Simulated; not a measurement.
# PbO: energies, forces and stress near the listed structure

Aim: see how energy, forces, stress and gap of PbO answer to moves of single atoms, distortions along a subgroup's directions, swapped elements. Nothing is relaxed unless a step says so.

Computed with an electronic-structure code (DFT PBEsol, scalar-relativistic, plane waves, PAW, unless a step's input says otherwise).

**1. The structure to begin with**

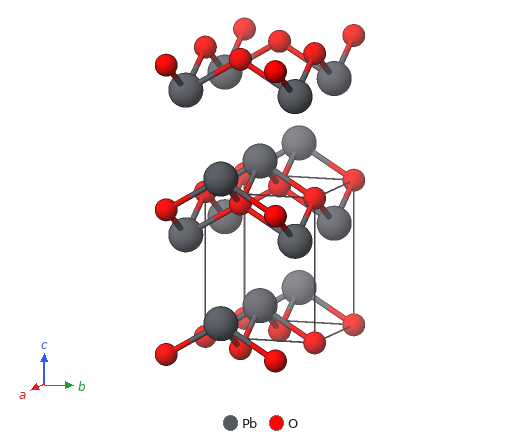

The starting structure, seen slightly off an axis (lead dark grey, oxygen red). 2×1×2 cells are drawn. Atoms on the faces are drawn again on the opposite ones.

As a file:

```
CELL_PARAMETERS angstrom
3.97440 0.00000 0.00000
0.00000 3.97440 0.00000
0.00000 0.00000 5.02200
ATOMIC_POSITIONS crystal
Pb 0.00000 0.50000 0.23510
Pb 0.50000 0.00000 0.76490
O 0.00000 0.00000 0.00000
O 0.50000 0.50000 0.00000
```

The structure comes from the Crystallography Open Database.

**2. A single atom displaced**

Against the listed cell: atom 4 (O) moved by 0.38 Å.

File input.yaml:

```yaml
crystal:
  lattice:
    - [3.9744, 0.0, 0.0]
    - [0.0, 3.9744, 0.0]
    - [0.0, 0.0, 5.022]
  atoms:
    - { symbol: Pb, position: [0.0, 0.5, 0.2351] }
    - { symbol: Pb, position: [0.5, 0.0, 0.7649] }
    - { symbol: O, position: [0.0, 0.0, 0.0] }
    - { symbol: O, position: [0.5354443438, 0.4791893116, -0.0672142573] }
basis:
  ecutwfc: 420
kpoints:
  mp_grid: { grid: [8, 8, 6] }
hamiltonian:
  xc: pbesol
scf:
  occupations: { method: gaussian, width: 0.02 }
output:
  forces: true
  stress: true
  eigenvalues: true
```

Standard output, cut to the lines that bear on the results:

```text
Warning: RAYON_NUM_THREADS=1 ignored (pool sized by the plan → 1); use --threads N
[...]
Pseudopotentials: kind: paw
Pseudopotential: Pb, paw, valence charge 14, recommended cutoff 420 eV (normal), Pb.paw
Pseudopotential: O, paw, valence charge 6, recommended cutoff 420 eV (normal), O.paw
Functional definition: PBEsol
[...]
Crystal: 4 atoms, lattice volume = 79.327 Å³
Basis set: ecut = 420 eV, 1577 PW (Γ), exchange–correlation on 54×54×72 points (8 copies of the dense FFT grid, shifted against one another)
Bands: 24, of which v1, the nominal top of the filled ones, is band 20 counted from 1 (19 counted from 0)
Symmetry: 1 space group operations
Space group: P1 (ITA 1), of the structure as read, at distance tolerance 4.3e-5 Å
k-points: 196 of 384 (time reversal used)
[...]
SCF iter   1: F=—  HF=-24630.442935 eV  |F-HF|=—  |Δ(HF+E_count)|=         —  Δρ=1.32e-2  dr2=1.32e-1  ethr=1.77e-3  ⟨swp⟩=6.4  Hψ=22005  notcnv=0
[...]
SCF iter   8: F=-24630.418129 eV  HF=-24630.418129 eV  |F-HF|=7.37e-9  |Δ(HF+E_count)|=   3.89e-7  Δρ=4.30e-6  dr2=1.71e-8  ethr=2.50e-10  ⟨swp⟩=7.5  Hψ=23496  notcnv=0
[...]
SCF converged after 8 iterations
Free energy (F): -24630.418129 eV
[...]
E sigma→0 (E₀):  -24630.418129 eV
Fermi energy:    8.891551 eV
[...]
--- Forces (eV/Å), atoms counted from 1 ---
  atom   1  Pb    -0.06074915    -0.04123498    -0.71646373
  atom   2  Pb    -0.11064199    -0.95230472    -1.86198076
  atom   3  O      0.38126952    -0.29206137     0.21198898
  atom   4  O     -0.20987847     1.28559917     2.36643004
[...]
--- Stress (GPa, compression-positive) ---
       -1.630637      -0.063744       0.514405
       -0.063744       9.639152       1.361337
        0.514405       1.361337       0.931166
  P = ⅓ Tr σ = 2.9799 GPa (29.799 kbar)
--- Band table (eV; the first three rows and the last of 196) ---
  k-point 0: bands = ["-10.1787", "-9.5805", "-7.7111", "-7.7053", "-7.6870", "-7.6352", "-7.5705", "-7.2410", "-7.2248", "-7.1678", "-7.0942", "-5.6752", "1.0745", "1.9642", "3.8462", "4.2117", "6.2785", "6.5429", "6.8582", "8.3376", "10.8231", "13.4137", "13.8456", "14.0478"]
[...]
```

Run time: 39 s. Hardware: 1 thread of an Arm CPU, shared host; peak memory 0.52 GiB.

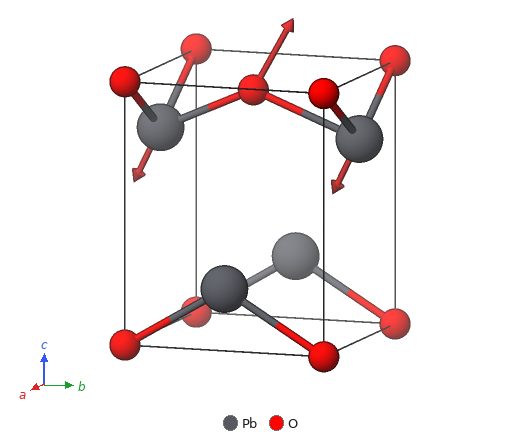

The distorted cell with the forces as red arrows; the longest stands for 2.70 eV/Å.

**3. One element swapped: Pb → Sn, probe on a coarse mesh**

Against the listed cell: Sn takes all sites of Pb, and lengths are scaled by 0.980 as a first guess of the size; strain xx, yy, zz, yz, xz, xy = -0.9, -0.9, -0.9, +0.0, +0.0, +0.0 %.

File input.yaml:

```yaml
crystal:
  lattice:
    - [3.8587699687, 0.0, 0.0]
    - [0.0, 3.8587699687, 0.0]
    - [0.0, 0.0, 4.8758914007]
  atoms:
    - { symbol: Sn, position: [0.0, 0.5, 0.2351] }
    - { symbol: Sn, position: [0.5, 0.0, 0.7649] }
    - { symbol: O, position: [0.0, 0.0, 0.0] }
    - { symbol: O, position: [0.5, 0.5, 0.0] }
basis:
  ecutwfc: 420
kpoints:
  mp_grid: { grid: [6, 6, 4] }
hamiltonian:
  xc: pbesol
scf:
  occupations: { method: gaussian, width: 0.1 }
output:
  forces: true
  stress: true
  eigenvalues: true
```

Standard output, cut to the lines that bear on the results:

```text
[...]
SCF converged after 7 iterations
Free energy (F): -13021.396337 eV
[...]
E sigma→0 (E₀):  -13021.396204 eV
Entropy (-TS):   -0.000267 eV (-0.067 meV/atom)
Fermi energy:    9.295671 eV
[...]
--- Forces (eV/Å), atoms counted from 1 ---
  atom   1  Sn     0.00000000     0.00000000    -0.11996075
  atom   2  Sn     0.00000000     0.00000000     0.11996075
  atom   3  O      0.00000000     0.00000000     0.00000000
  atom   4  O      0.00000000     0.00000000    -0.00000000
[...]
--- Stress (GPa, compression-positive) ---
       -2.978571       0.000000       0.000000
        0.000000      -2.978571       0.000000
        0.000000       0.000000      -1.632284
  P = ⅓ Tr σ = -2.5298 GPa (-25.298 kbar)
--- Band table (eV; the first three rows and the last of 30) ---
  k-point 0: bands = ["-12.5549", "-12.1540", "-12.1540", "-12.1516", "-12.1159", "-12.1031", "-12.0628", "-12.0582", "-12.0377", "-12.0377", "-10.6044", "-8.0938", "1.7991", "2.7456", "3.1639", "3.1639", "5.9438", "6.1818", "6.1818", "9.1623", "11.1695", "13.4813", "13.9276", "13.9276"]
[...]
```

Run time: 3.1 s. Hardware: 1 thread of an Arm CPU, shared host; peak memory 0.33 GiB.

**4. One element swapped: Pb → Sn**

input.yaml: that of step 3 with these lines changed.

```diff
@@ -13,3 +13,3 @@
 kpoints:
-  mp_grid: { grid: [6, 6, 4] }
+  mp_grid: { grid: [10, 10, 8] }
 hamiltonian:
@@ -17,3 +17,3 @@
 scf:
-  occupations: { method: gaussian, width: 0.1 }
+  occupations: { method: gaussian, width: 0.01 }
 output:
```

Standard output, cut to the lines that bear on the results:

```text
Warning: RAYON_NUM_THREADS=1 ignored (pool sized by the plan → 1); use --threads N
[...]
Pseudopotentials: kind: paw
Pseudopotential: Sn, paw, valence charge 14, recommended cutoff 420 eV (normal), Sn.paw
Pseudopotential: O, paw, valence charge 6, recommended cutoff 420 eV (normal), O.paw
Functional definition: PBEsol
[...]
Crystal: 4 atoms, lattice volume = 72.603 Å³
Basis set: ecut = 420 eV, 1417 PW (Γ), exchange–correlation on 54×54×72 points (8 copies of the dense FFT grid, shifted against one another)
Bands: 24, of which v1, the nominal top of the filled ones, is band 20 counted from 1 (19 counted from 0)
Symmetry: 16 space group operations
Space group: P4/nmm (ITA 129), of the structure as read, at distance tolerance 4.2e-5 Å
k-points: 105 of 800
[...]
SCF iter   1: F=—  HF=-13021.421649 eV  |F-HF|=—  |Δ(HF+E_count)|=         —  Δρ=1.33e-2  dr2=1.08e-1  ethr=1.77e-3  ⟨swp⟩=6.3  Hψ=11848  notcnv=0
[...]
SCF converged after 7 iterations
Free energy (F): -13021.396269 eV
[...]
E sigma→0 (E₀):  -13021.396269 eV
Fermi energy:    9.303959 eV
[...]
--- Forces (eV/Å), atoms counted from 1 ---
  atom   1  Sn     0.00000000     0.00000000    -0.11990185
  atom   2  Sn     0.00000000     0.00000000     0.11990185
  atom   3  O      0.00000000     0.00000000     0.00000000
  atom   4  O      0.00000000     0.00000000    -0.00000000
[...]
--- Stress (GPa, compression-positive) ---
       -2.975957       0.000000       0.000000
        0.000000      -2.975957       0.000000
        0.000000       0.000000      -1.642505
  P = ⅓ Tr σ = -2.5315 GPa (-25.315 kbar)
--- Band table (eV; the first three rows and the last of 105) ---
  k-point 0: bands = ["-12.5549", "-12.1539", "-12.1539", "-12.1515", "-12.1158", "-12.1029", "-12.0627", "-12.0580", "-12.0376", "-12.0376", "-10.6046", "-8.0940", "1.7990", "2.7456", "3.1637", "3.1637", "5.9435", "6.1816", "6.1816", "9.1622", "11.1695", "13.4813", "13.9276", "13.9276"]
[...]
```

It took 10 s on 1 thread of an Arm CPU, shared host; peak memory 0.41 GiB.

**5. A distortion that keeps the symmetry**

The change: strain xx, yy, zz, yz, xz, xy = +0.1, +0.1, +3.1, +0.0, +0.0, +0.0 %; atoms moved by 0.03 Å root mean square, at most 0.04 Å.

File input.yaml:

```yaml
crystal:
  lattice:
    - [3.979884672, 0.0, 0.0]
    - [0.0, 3.979884672, 0.0]
    - [0.0, 0.0, 5.17959036]
  atoms:
    - { symbol: Pb, position: [0.0, 0.5, 0.2266518903] }
    - { symbol: Pb, position: [0.5, 0.0, 0.7733481097] }
    - { symbol: O, position: [0.0, 0.0, 0.0] }
    - { symbol: O, position: [0.5, 0.5, 0.0] }
basis:
  ecutwfc: 420
kpoints:
  mp_grid: { grid: [8, 8, 6] }
hamiltonian:
  xc: pbesol
scf:
  occupations: { method: gaussian, width: 0.02 }
output:
  forces: true
  stress: true
  eigenvalues: true
```

Standard output, cut to the lines that bear on the results:

```text
Warning: RAYON_NUM_THREADS=1 ignored (pool sized by the plan → 1); use --threads N
[...]
Pseudopotentials: kind: paw
Pseudopotential: Pb, paw, valence charge 14, recommended cutoff 420 eV (normal), Pb.paw
Pseudopotential: O, paw, valence charge 6, recommended cutoff 420 eV (normal), O.paw
Functional definition: PBEsol
[...]
Crystal: 4 atoms, lattice volume = 82.042 Å³
Basis set: ecut = 420 eV, 1609 PW (Γ), exchange–correlation on 54×54×72 points (8 copies of the dense FFT grid, shifted against one another)
Bands: 24, of which v1, the nominal top of the filled ones, is band 20 counted from 1 (19 counted from 0)
Symmetry: 16 space group operations
Space group: P4/nmm (ITA 129), of the structure as read, at distance tolerance 4.3e-5 Å
k-points: 60 of 384
[...]
SCF iter   1: F=—  HF=-24630.929026 eV  |F-HF|=—  |Δ(HF+E_count)|=         —  Δρ=1.27e-2  dr2=1.29e-1  ethr=1.77e-3  ⟨swp⟩=6.3  Hψ=6615  notcnv=0
[...]
SCF converged after 7 iterations
Free energy (F): -24630.904667 eV
[...]
E sigma→0 (E₀):  -24630.904667 eV
Fermi energy:    8.675817 eV
[...]
--- Forces (eV/Å), atoms counted from 1 ---
  atom   1  Pb     0.00000000     0.00000000     0.25082607
  atom   2  Pb     0.00000000     0.00000000    -0.25082607
  atom   3  O      0.00000000     0.00000000    -0.00000000
  atom   4  O      0.00000000     0.00000000    -0.00000000
[...]
--- Stress (GPa, compression-positive) ---
        0.755607       0.000000       0.000000
        0.000000       0.755607       0.000000
        0.000000       0.000000       0.812835
  P = ⅓ Tr σ = 0.7747 GPa (7.747 kbar)
--- Band table (eV; the first three rows and the last of 60) ---
  k-point 0: bands = ["-10.4108", "-9.8551", "-7.9567", "-7.9567", "-7.8884", "-7.8857", "-7.7905", "-7.7323", "-7.7323", "-7.7182", "-7.6955", "-6.3091", "0.6615", "1.5291", "3.6420", "3.6420", "6.2562", "6.2562", "6.2569", "7.9813", "10.1334", "12.9774", "13.8106", "13.8106"]
[...]
```

Run time: 6.7 s. Hardware: 1 thread of an Arm CPU, shared host; peak memory 0.37 GiB.

**6. Substitution of an element: O → S, probe on a coarse mesh**

Against the listed cell: S takes all sites of O, and lengths are scaled by 1.110 as a first guess of the size; strain xx, yy, zz, yz, xz, xy = -0.9, -0.9, -2.4, +0.0, +0.0, +0.0 %; atoms moved by 0.03 Å root mean square, at most 0.04 Å.

File input.yaml:

```yaml
crystal:
  lattice:
    - [4.3735866738, 0.0, 0.0]
    - [0.0, 4.3735866738, 0.0]
    - [0.0, 0.0, 5.4427623478]
  atoms:
    - { symbol: Pb, position: [0.0, 0.5, 0.2266518903] }
    - { symbol: Pb, position: [0.5, 0.0, 0.7733481097] }
    - { symbol: S, position: [0.0, 0.0, 0.0] }
    - { symbol: S, position: [0.5, 0.5, 0.0] }
basis:
  ecutwfc: 420
kpoints:
  mp_grid: { grid: [4, 4, 4] }
hamiltonian:
  xc: pbesol
scf:
  occupations: { method: gaussian, width: 0.1 }
output:
  forces: true
  stress: true
  eigenvalues: true
```

Standard output, cut to the lines that bear on the results:

```text
Warning: RAYON_NUM_THREADS=1 ignored (pool sized by the plan → 1); use --threads N
[...]
Pseudopotentials: kind: paw
Pseudopotential: Pb, paw, valence charge 14, recommended cutoff 420 eV (normal), Pb.paw
Pseudopotential: S, paw, valence charge 6, recommended cutoff 420 eV (normal), S.paw
Functional definition: PBEsol
[...]
Crystal: 4 atoms, lattice volume = 104.111 Å³
Basis set: ecut = 420 eV, 2059 PW (Γ), exchange–correlation on 60×60×80 points (8 copies of the dense FFT grid, shifted against one another)
Bands: 24, of which v1, the nominal top of the filled ones, is band 20 counted from 1 (19 counted from 0)
Symmetry: 16 space group operations
Space group: P4/nmm (ITA 129), of the structure as read, at distance tolerance 4.7e-5 Å
k-points: 18 of 64
[...]
SCF iter   1: F=—  HF=-25278.935862 eV  |F-HF|=—  |Δ(HF+E_count)|=         —  Δρ=3.34e-3  dr2=1.23e-2  ethr=1.77e-3  ⟨swp⟩=7.8  Hψ=2305  notcnv=0
[...]
SCF converged after 6 iterations
Free energy (F): -25278.935569 eV
[...]
E sigma→0 (E₀):  -25278.933749 eV
Entropy (-TS):   -0.003641 eV (-0.910 meV/atom)
Fermi energy:    8.283563 eV
[...]
--- Forces (eV/Å), atoms counted from 1 ---
  atom   1  Pb     0.00000000     0.00000000     3.73732726
  atom   2  Pb     0.00000000     0.00000000    -3.73732726
  atom   3  S      0.00000000     0.00000000     0.00000000
  atom   4  S      0.00000000     0.00000000    -0.00000000
[...]
--- Stress (GPa, compression-positive) ---
       25.775241       0.000000       0.000000
        0.000000      25.775241       0.000000
        0.000000       0.000000      12.817620
  P = ⅓ Tr σ = 21.4560 GPa (214.560 kbar)
--- Band table (eV; the first three rows and the last of 18) ---
  k-point 0: bands = ["-8.8405", "-8.4717", "-8.4717", "-8.4570", "-8.3339", "-8.3207", "-8.3147", "-8.3147", "-8.3057", "-8.2462", "-7.3034", "-2.7591", "-0.5567", "2.6745", "2.6745", "2.9711", "6.6130", "6.6130", "6.6924", "7.0804", "9.7670", "10.6604", "11.4428", "11.4428"]
[...]
```

Wall time 2.8 s (1 thread of an Arm CPU, shared host); peak memory 0.34 GiB.

**7. One element swapped: O → S**

input.yaml: that of step 6 with these lines changed.

```diff
@@ -13,3 +13,3 @@
 kpoints:
-  mp_grid: { grid: [4, 4, 4] }
+  mp_grid: { grid: [10, 10, 8] }
 hamiltonian:
```

Standard output, cut to the lines that bear on the results:

```text
Warning: RAYON_NUM_THREADS=1 ignored (pool sized by the plan → 1); use --threads N
[...]
Pseudopotentials: kind: paw
Pseudopotential: Pb, paw, valence charge 14, recommended cutoff 420 eV (normal), Pb.paw
Pseudopotential: S, paw, valence charge 6, recommended cutoff 420 eV (normal), S.paw
Functional definition: PBEsol
[...]
Crystal: 4 atoms, lattice volume = 104.111 Å³
Basis set: ecut = 420 eV, 2059 PW (Γ), exchange–correlation on 60×60×80 points (8 copies of the dense FFT grid, shifted against one another)
Bands: 24, of which v1, the nominal top of the filled ones, is band 20 counted from 1 (19 counted from 0)
Symmetry: 16 space group operations
Space group: P4/nmm (ITA 129), of the structure as read, at distance tolerance 4.7e-5 Å
k-points: 105 of 800
[...]
SCF iter   1: F=—  HF=-25278.946531 eV  |F-HF|=—  |Δ(HF+E_count)|=         —  Δρ=3.78e-3  dr2=1.66e-2  ethr=1.77e-3  ⟨swp⟩=7.3  Hψ=13162  notcnv=0
[...]
SCF converged after 7 iterations
Free energy (F): -25278.945157 eV
[...]
E sigma→0 (E₀):  -25278.943588 eV
Entropy (-TS):   -0.003139 eV (-0.785 meV/atom)
Fermi energy:    8.169195 eV
[...]
--- Forces (eV/Å), atoms counted from 1 ---
  atom   1  Pb     0.00000000     0.00000000     3.62488489
  atom   2  Pb     0.00000000     0.00000000    -3.62488489
  atom   3  S      0.00000000     0.00000000    -0.00000000
  atom   4  S      0.00000000     0.00000000     0.00000000
[...]
--- Stress (GPa, compression-positive) ---
       25.740945       0.000000       0.000000
        0.000000      25.740945       0.000000
        0.000000       0.000000      12.362145
  P = ⅓ Tr σ = 21.2813 GPa (212.813 kbar)
--- Band table (eV; the first three rows and the last of 105) ---
  k-point 0: bands = ["-8.8414", "-8.4699", "-8.4699", "-8.4574", "-8.3314", "-8.3205", "-8.3131", "-8.3131", "-8.3041", "-8.2461", "-7.3045", "-2.7664", "-0.5574", "2.6739", "2.6739", "2.9634", "6.6098", "6.6098", "6.6837", "7.0800", "9.7686", "10.6570", "11.4409", "11.4409"]
[...]
```

Wall time 15 s (1 thread of an Arm CPU, shared host); peak memory 0.46 GiB.

**8. One atom moved**

The change: atom 4 (O) moved by 0.38 Å.

File input.yaml:

```yaml
crystal:
  lattice:
    - [3.9744, 0.0, 0.0]
    - [0.0, 3.9744, 0.0]
    - [0.0, 0.0, 5.022]
  atoms:
    - { symbol: Pb, position: [0.0, 0.5, 0.2351] }
    - { symbol: Pb, position: [0.5, 0.0, 0.7649] }
    - { symbol: O, position: [0.0, 0.0, 0.0] }
    - { symbol: O, position: [0.5943538647, 0.5, 0.0] }
basis:
  ecutwfc: 420
kpoints:
  mp_grid: { grid: [8, 8, 6] }
hamiltonian:
  xc: pbesol
scf:
  occupations: { method: gaussian, width: 0.02 }
output:
  forces: true
  stress: true
  eigenvalues: true
```

Standard output, cut to the lines that bear on the results:

```text
Warning: RAYON_NUM_THREADS=1 ignored (pool sized by the plan → 1); use --threads N
[...]
Pseudopotentials: kind: paw
Pseudopotential: Pb, paw, valence charge 14, recommended cutoff 420 eV (normal), Pb.paw
Pseudopotential: O, paw, valence charge 6, recommended cutoff 420 eV (normal), O.paw
Functional definition: PBEsol
[...]
Crystal: 4 atoms, lattice volume = 79.327 Å³
Basis set: ecut = 420 eV, 1577 PW (Γ), exchange–correlation on 54×54×72 points (8 copies of the dense FFT grid, shifted against one another)
Bands: 24, of which v1, the nominal top of the filled ones, is band 20 counted from 1 (19 counted from 0)
Symmetry: 2 space group operations
Space group: Pm (ITA 6), of the structure as read, at distance tolerance 4.3e-5 Å
k-points: 130 of 384 (time reversal used)
[...]
SCF converged after 8 iterations
Free energy (F): -24630.335040 eV
[...]
E sigma→0 (E₀):  -24630.335040 eV
Fermi energy:    8.981369 eV
[...]
--- Forces (eV/Å), atoms counted from 1 ---
  atom   1  Pb     2.11328603     0.00000000     1.50880297
  atom   2  Pb     0.20100927     0.00000000     0.06525698
  atom   3  O      1.21539982     0.00000000     0.09608118
  atom   4  O     -3.52967488     0.00000000    -1.67013743
[...]
--- Stress (GPa, compression-positive) ---
        7.662087       0.000000       5.077322
        0.000000       2.491724       0.000000
        5.077322       0.000000       3.787201
  P = ⅓ Tr σ = 4.6470 GPa (46.470 kbar)
--- Band table (eV; the first three rows and the last of 130) ---
  k-point 0: bands = ["-10.4077", "-9.5209", "-7.5759", "-7.5495", "-7.5221", "-7.4969", "-7.4347", "-7.3386", "-7.3365", "-7.2990", "-7.2492", "-5.7275", "0.9109", "1.7670", "3.9352", "4.3293", "6.4037", "6.7381", "6.9232", "8.4177", "10.5739", "13.4361", "13.9197", "14.8018"]
[...]
```

Run time: 24 s. Hardware: 1 thread of an Arm CPU, shared host; peak memory 0.43 GiB.

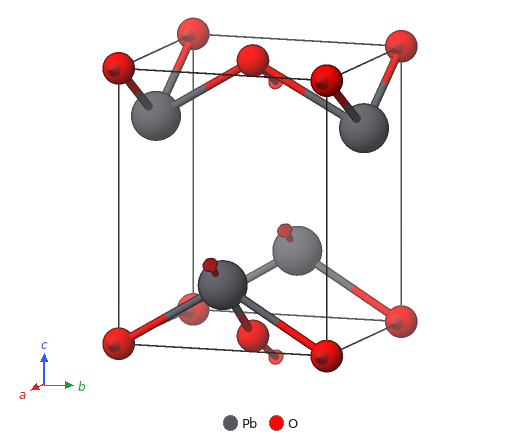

The distorted cell with the forces as red arrows; the longest stands for 3.90 eV/Å.

**9. All points side by side**

| step | case | energy (meV/atom) | pressure (GPa) | largest force (eV/Å) | gap on the mesh (eV) |
| --- | --- | --- | --- | --- | --- |
| 2 | a single atom displaced | +0.0 | 3.0 | 2.70 | 0.95 |
| 4 | one element swapped: Pb → Sn | n/a | -2.5 | 0.12 | 0.25 |
| 5 | a distortion that keeps the symmetry | -121.6 | 0.8 | 0.25 | 1.37 |
| 7 | one element swapped: O → S | n/a | 21.3 | 3.62 | 0.00 |
| 8 | one atom moved | +20.8 | 4.6 | 3.90 | 1.12 |

Energies are counted from step 2, with the smearing taken to zero. Other atoms or functionals have another zero of energy (n/a). A gap of 0.00 means a metal on the mesh.

In words: Among the distorted cells of the listed formula and level the largest force, 3.90 eV/Å, acts on O4 in step 8. Among the distorted cells the gap runs from 0.95 eV to 1.37 eV. These runs have no spin-orbit coupling; with Pb it would split and shift bands.
